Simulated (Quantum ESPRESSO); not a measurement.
**SiC (F-43m): a volume series of phonon spectra**

Aim: how the vibrations of SiC shift with volume, and the expansion that follows.

Calculated with Quantum ESPRESSO 7.5; DFT PBE+D3(BJ), scalar-relativistic, plane waves, GBRV ultrasoft pseudopotentials.

**Measured values to reproduce.**

For SiC, 3C polytype (zincblende) (single crystals from silicon oxide and carbon black reaction at 2800 K, annealed in air), “On melting of silicon carbide under pressure” (2012, arxiv:1210.3244) quotes earlier work: lattice constant a (a of cubic 3C-SiC starting crystals) 4.357 Å [Starting-material characterisation; no method, uncertainty or temperature given].

“The effects of helium, strontium, and silver triple ions implanted into SiC” (2023, pmc:10585298) reports for SiC, zincblende 3C (polycrystalline, some 6H present), by Raman spectroscopy, 532 nm (un-implanted polycrystalline wafer, mainly 3C with some 6H): Raman mode (TO, upper component of the split transverse peak) about 794.3 cm⁻¹ [polycrystalline mixed 3C/6H wafer; TO peak is split, unlike ideal 3C].

“Optical properties of silicon carbide for astrophysical applications I. New laboratory infrared reflectance spectra and optical constants” (2008, arxiv:0803.1210) reports for SiC, 3C (zinc blende), by FTIR reflectance, classical dispersion analysis (high-purity CVD 3C-SiC wafer, 292 K): infrared mode (TO at Gamma) about 797.5 cm⁻¹ [TO position from reflectance band and dispersion fit; imperfect surface polish].

## (1) The starting structure

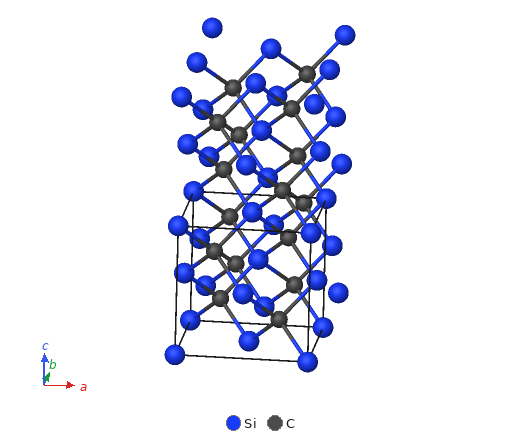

The cell as given, slightly off an axis (silicon blue, carbon dark grey). 1×2×2 cells are drawn. This picture shows the conventional cell, with its axes. Bonds to atoms that aren't drawn are left out. Some periodic images of atoms are drawn too.

## (2) A first coarse run

A cheap single point shows whether the cell is a metal or an insulator and how far it is from rest; that sets the k-mesh and the occupations of what follows.

probe.in reads:

```
&control
   calculation = 'scf'
   prefix = 'x'
   outdir = './tmp'
   pseudo_dir = './pseudo'
   tprnfor = .true.
   tstress = .true.
   verbosity = 'high'
/
&system
   ibrav = 0
   nat = 2
   ntyp = 2
   ecutwfc = 45.0
   ecutrho = 270.0
   occupations = 'smearing'
   smearing = 'gaussian'
   degauss = 0.01
   vdw_corr = 'grimme-d3'
   dftd3_version = 4
   dftd3_threebody = .false.
/
&electrons
   conv_thr = 1.0d-07
   mixing_beta = 0.7
   electron_maxstep = 100
/
ATOMIC_SPECIES
 Si     28.0850  Si.upf
 C      12.0110  C.upf
CELL_PARAMETERS angstrom
     0.000000000    2.179000000    2.179000000
     2.179000000    0.000000000    2.179000000
     2.179000000    2.179000000    0.000000000
ATOMIC_POSITIONS crystal
 Si     0.000000000   0.000000000   0.000000000
 C      0.250000000   0.250000000   0.250000000
K_POINTS automatic
 8 8 8 0 0 0
```

Command:

```sh
OMP_NUM_THREADS=1 mpirun -n 8 pw.x -nk 8 -in probe.in > probe.out
```

The log of the run:

```text
Program PWSCF v.7.5

     This program is part of the open-source Quantum ESPRESSO suite
     for quantum simulation of materials; please cite
         "P. Giannozzi et al., J. Phys.:Condens. Matter 21 395502 (2009);
         "P. Giannozzi et al., J. Phys.:Condens. Matter 29 465901 (2017);
         "P. Giannozzi et al., J. Chem. Phys. 152 154105 (2020);
     in publications or presentations arising from this work. More details at

     Message from routine setup:
     using ibrav=0 with symmetry is DISCOURAGED, use correct ibrav instead

     G-vector sticks info
     --------------------
     sticks:   dense  smooth     PW     G-vecs:    dense   smooth      PW
     Sum         637     421    139                10417     5769    1067

     Using Slab Decomposition

     bravais-lattice index     =            0
     lattice parameter (alat)  =       5.8233  a.u.
     unit-cell volume          =     139.6363 (a.u.)^3
     number of atoms/cell      =            2
     number of atomic types    =            2
     number of electrons       =         8.00
     number of Kohn-Sham states=            8
     kinetic-energy cutoff     =      45.0000  Ry
     charge density cutoff     =     270.0000  Ry
     scf convergence threshold =      1.0E-07
     mixing beta               =       0.7000
     number of iterations used =            8  plain     mixing
     Exchange-correlation= SLA  PW   PBE  PBE
                           (   1   4   3   4   0   0   0)

     celldm(1)=   5.823326  celldm(2)=   0.000000  celldm(3)=   0.000000
     celldm(4)=   0.000000  celldm(5)=   0.000000  celldm(6)=   0.000000

     crystal axes: (cart. coord. in units of alat)
               a(1) = (   0.000000   0.707107   0.707107 )
               a(2) = (   0.707107   0.000000   0.707107 )
               a(3) = (   0.707107   0.707107   0.000000 )

     reciprocal axes: (cart. coord. in units 2 pi/alat)
               b(1) = ( -0.707107  0.707107  0.707107 )
               b(2) = (  0.707107 -0.707107  0.707107 )
               b(3) = (  0.707107  0.707107 -0.707107 )

     PseudoPot. # 1 for Si read from file:
     ./pseudo/Si.upf
     Pseudo is Ultrasoft + core correction, Zval =  4.0
     Using radial grid of  899 points,  6 beta functions with:
                l(1) =   0
                l(2) =   0
                l(3) =   1
                l(4) =   1
                l(5) =   2
                l(6) =   2
     Q(r) pseudized with  8 coefficients,  rinner =    0.900   0.900   0.900
                                                       0.900   0.900

     PseudoPot. # 2 for C  read from file:
     ./pseudo/C.upf
     Pseudo is Ultrasoft + core correction, Zval =  4.0
     Using radial grid of  721 points,  4 beta functions with:
                l(1) =   0
                l(2) =   0
                l(3) =   1
                l(4) =   1
     Q(r) pseudized with  8 coefficients,  rinner =    1.100   1.100   1.100

     atomic species   valence    mass     pseudopotential
     Si                4.00    28.08500     Si( 1.00)
     C                 4.00    12.01100     C ( 1.00)

     24 Sym. Ops. (no inversion) found

                                    s                        frac. trans.

      isym =  1     identity

 cryst.   s( 1) = (     1          0          0      )
                  (     0          1          0      )
                  (     0          0          1      )

 cart.    s( 1) = (  1.0000000 -0.0000000  0.0000000 )
                  ( -0.0000000  1.0000000  0.0000000 )
                  ( -0.0000000  0.0000000  1.0000000 )

      isym =  2     180 deg rotation - cart. axis [0,0,1]

 cryst.   s( 2) = (     0          1         -1      )
                  (     1          0         -1      )
                  (     0          0         -1      )

 cart.    s( 2) = ( -1.0000000  0.0000000  0.0000000 )
                  (  0.0000000 -1.0000000  0.0000000 )
                  (  0.0000000 -0.0000000  1.0000000 )

      isym =  3     180 deg rotation - cart. axis [0,1,0]

 cryst.   s( 3) = (     0         -1          1      )
                  (     0         -1          0      )
                  (     1         -1          0      )

 cart.    s( 3) = ( -1.0000000 -0.0000000 -0.0000000 )
                  (  0.0000000  1.0000000 -0.0000000 )
                  (  0.0000000  0.0000000 -1.0000000 )

      isym =  4     180 deg rotation - cart. axis [1,0,0]

 cryst.   s( 4) = (    -1          0          0      )
                  (    -1          0          1      )
                  (    -1          1          0      )

 cart.    s( 4) = (  1.0000000  0.0000000 -0.0000000 )
                  ( -0.0000000 -1.0000000 -0.0000000 )
                  ( -0.0000000 -0.0000000 -1.0000000 )

      isym =  5     120 deg rotation - cart. axis [-1,-1,-1]

 cryst.   s( 5) = (     0          0          1      )
[...]
cart.    s( 5) = (  0.0000000  1.0000000 -0.0000000 )
[...]
isym =  6     120 deg rotation - cart. axis [-1,1,1]

 cryst.   s( 6) = (     1         -1          0      )
[...]
cart.    s( 6) = ( -0.0000000 -1.0000000 -0.0000000 )
[...]
isym =  7     120 deg rotation - cart. axis [1,1,-1]

 cryst.   s( 7) = (    -1          1          0      )
[...]
cart.    s( 7) = ( -0.0000000  1.0000000  0.0000000 )
[...]
isym =  8     120 deg rotation - cart. axis [1,-1,1]

 cryst.   s( 8) = (     0          0         -1      )
[...]
cart.    s( 8) = (  0.0000000 -1.0000000  0.0000000 )
[...]
isym =  9     120 deg rotation - cart. axis [1,1,1]

 cryst.   s( 9) = (     0          1          0      )
[...]
cart.    s( 9) = ( -0.0000000  0.0000000  1.0000000 )
[...]
isym = 10     120 deg rotation - cart. axis [-1,1,-1]

 cryst.   s(10) = (    -1          0          1      )
[...]
cart.    s(10) = (  0.0000000 -0.0000000  1.0000000 )
[...]
isym = 11     120 deg rotation - cart. axis [1,-1,-1]

 cryst.   s(11) = (     1          0         -1      )
[...]
cart.    s(11) = (  0.0000000  0.0000000 -1.0000000 )
[...]
isym = 12     120 deg rotation - cart. axis [-1,-1,1]

 cryst.   s(12) = (     0         -1          0      )
[...]
cart.    s(12) = ( -0.0000000 -0.0000000 -1.0000000 )
[...]
isym = 13     inv. 180 deg rotation - cart. axis [1,1,0]

[...]
occupation numbers
[...]
k =-0.1768-0.3536 0.3536 (   714 PWs)   bands (ev):

[...]
occupation numbers
[...]
k =-0.0884-0.2652 0.2652 (   720 PWs)   bands (ev):

[...]
occupation numbers
[...]
k = 0.0000-0.1768 0.1768 (   706 PWs)   bands (ev):

[...]
occupation numbers
[...]
k = 0.3536 0.0000 0.0000 (   713 PWs)   bands (ev):

[...]
occupation numbers
[...]
k = 0.4419 0.0884-0.0884 (   710 PWs)   bands (ev):

[...]
occupation numbers
[...]
k =-0.1768-0.5303 0.5303 (   711 PWs)   bands (ev):

[...]
occupation numbers
[...]
k =-0.0884-0.4419 0.4419 (   710 PWs)   bands (ev):

[...]
occupation numbers
[...]
k = 0.0000-0.3536 0.3536 (   708 PWs)   bands (ev):

[...]
k = 0.5303-0.0000 0.0000 (   709 PWs)   bands (ev):

[...]
k =-0.0884-0.6187 0.6187 (   714 PWs)   bands (ev):

[...]
k = 0.0000-0.5303 0.5303 (   718 PWs)   bands (ev):

[...]
k =-0.7071 0.0000 0.0000 (   724 PWs)   bands (ev):

[...]
k = 0.3536 0.1768 0.0000 (   708 PWs)   bands (ev):

[...]
occupation numbers
[...]
k =-0.2652-0.4419 0.6187 (   712 PWs)   bands (ev):

[...]
occupation numbers
[...]
k =-0.1768-0.3536 0.5303 (   714 PWs)   bands (ev):

[...]
occupation numbers
[...]
k =-0.1768-0.5303 0.7071 (   712 PWs)   bands (ev):

[...]
occupation numbers
[...]
k =-0.0884-0.4419 0.6187 (   713 PWs)   bands (ev):

    -1.1266   2.3278   4.4662   6.0639  13.8011  17.5504  19.2918  21.6495

     occupation numbers
     1.0000   1.0000   1.0000   1.0000   0.0000   0.0000   0.0000   0.0000

          k = 0.0000-0.3536 0.5303 (   712 PWs)   bands (ev):

    -1.4817   2.6296   4.2006   6.6293  14.4949  17.8339  19.2454  20.9392

     occupation numbers
     1.0000   1.0000   1.0000   1.0000   0.0000   0.0000   0.0000   0.0000

          k =-0.7071 0.1768-0.0000 (   714 PWs)   bands (ev):

    -0.8056   1.9705   5.3910   5.4149  12.5234  15.4695  21.4102  22.7673

     occupation numbers
     1.0000   1.0000   1.0000   1.0000   0.0000   0.0000   0.0000   0.0000

          k =-0.7071 0.3536 0.0000 (   724 PWs)   bands (ev):

    -0.6842   2.4370   4.4714   4.7725  14.6705  18.9105  18.9117  19.2327

     occupation numbers
     1.0000   1.0000   1.0000   1.0000   0.0000   0.0000   0.0000   0.0000

     the Fermi energy is    10.2789 ev

!    total energy              =     -21.16143424 Ry
     estimated scf accuracy    <       0.00000008 Ry
     smearing contrib. (-TS)   =      -0.00000000 Ry
     internal energy E=F+TS    =     -21.16143424 Ry

     The total energy is F=E-TS. E is the sum of the following terms:
     one-electron contribution =       5.59975799 Ry
     hartree contribution      =       2.33514823 Ry
     xc contribution           =      -8.12085631 Ry
     ewald contribution        =     -20.93122177 Ry
     DFT-D3 Dispersion         =      -0.04426238 Ry

     convergence has been achieved in   6 iterations

     Forces acting on atoms (cartesian axes, Ry/au):

     atom    1 type  1   force =     0.00000000    0.00000000   -0.00000000
     atom    2 type  2   force =    -0.00000000   -0.00000000    0.00000000
     The non-local contrib.  to forces
     atom    1 type  1   force =    -0.00000000   -0.00000000    0.00000000
     atom    2 type  2   force =     0.00000000    0.00000000    0.00000000
     The ionic contribution  to forces
     atom    1 type  1   force =    -0.00000000   -0.00000000   -0.00000000
     atom    2 type  2   force =     0.00000000    0.00000000    0.00000000
     The local contribution  to forces
     atom    1 type  1   force =     0.00000000   -0.00000000    0.00000000
     atom    2 type  2   force =     0.00000000    0.00000000    0.00000000
     The core correction contribution to forces
     atom    1 type  1   force =    -0.00000000    0.00000000   -0.00000000
     atom    2 type  2   force =    -0.00000000   -0.00000000    0.00000000
     The Hubbard contrib.    to forces
     atom    1 type  1   force =     0.00000000    0.00000000    0.00000000
     atom    2 type  2   force =     0.00000000    0.00000000    0.00000000
     The SCF correction term to forces
     atom    1 type  1   force =    -0.00000000    0.00000000    0.00000000
     atom    2 type  2   force =    -0.00000000   -0.00000000   -0.00000000

     DFT-D3 dispersion contribution to forces:
     atom    1 type  1   force =    -0.00000000    0.00000000   -0.00000000
     atom    2 type  2   force =     0.00000000   -0.00000000    0.00000000

     Total force =     0.000000     Total SCF correction =     0.000000

     DFT-D3 dispersion Force =     0.000000

     Computing stress (Cartesian axis) and pressure

          total   stress  (Ry/bohr**3)                   (kbar)     P=      -16.24
  -0.00011041  -0.00000000   0.00000000          -16.24       -0.00        0.00
   0.00000000  -0.00011041  -0.00000000            0.00      -16.24       -0.00
   0.00000000   0.00000000  -0.00011041            0.00        0.00      -16.24

     kinetic stress (kbar)   6966.30      0.00     -0.00
                                0.00   6966.30     -0.00
                               -0.00      0.00   6966.30

     local   stress (kbar)   -979.13      0.00      0.00
                                0.00   -979.13      0.00
                                0.00      0.00   -979.13

     nonloc. stress (kbar)   2769.67     -0.00     -0.00
                               -0.00   2769.67     -0.00
                               -0.00     -0.00   2769.67

     hartree stress (kbar)    820.02      0.00     -0.00
                                0.00    820.02     -0.00
                               -0.00     -0.00    820.02

     exc-cor stress (kbar)   -123.39      0.00     -0.00
                                0.00   -123.39     -0.00
                               -0.00     -0.00   -123.39

     corecor stress (kbar)  -2072.80      0.00      0.00
                                0.00  -2072.80      0.00
                                0.00      0.00  -2072.80

     ewald   stress (kbar)  -7350.26      0.00      0.00
                                0.00  -7350.26      0.00
                                0.00      0.00  -7350.26

     hubbard stress (kbar)      0.00      0.00      0.00
                                0.00      0.00      0.00
                                0.00      0.00      0.00

     DFT-D   stress (kbar)    -46.65     -0.00     -0.00
[...]
XDM     stress (kbar)      0.00      0.00      0.00
[...]
dft-nl  stress (kbar)      0.00      0.00      0.00
                                0.00      0.00      0.00
                                0.00      0.00      0.00

     TS-vdW  stress (kbar)      0.00      0.00      0.00
                                0.00      0.00      0.00
                                0.00      0.00      0.00

     MDB     stress (kbar)      0.00      0.00      0.00
                                0.00      0.00      0.00
                                0.00      0.00      0.00

     3D-RISM stress (kbar)      0.00      0.00      0.00
                                0.00      0.00      0.00
                                0.00      0.00      0.00

     Writing all to output data dir ./tmp/x.save/ :
     XML data file, charge density, pseudopotentials, collected wavefunctions

   JOB DONE.
```

The job ended after 1.4 s (8 MPI ranks of Arm Neoverse V2, shared host; 9.6 s of CPU time).

Numbers from this step:

| Quantity | Value |
| --- | --- |
| volume per atom | 10.35 Å³ |
| pressure | -1.624 GPa |
| gap on the k-mesh | 1.369 eV |

The start is under -1.6 GPa at this level and looks like an insulator or semiconductor on this mesh.

(Part 1 of 9 ends here.)

[Logs are printed without paths, hosts, clocks, repeated set-up lines and the standing remarks that a program may print on its own settings, such as how far it seeks lower states.]

[Hosts, paths, dates, database ids (printed as entryN), source tags and the programs' standing remarks are cut or masked in the printed files.]

[A step with changed settings may run another functional than the one named; its input shows which.]

[Of the runs on displaced cells, only some may be shown.]
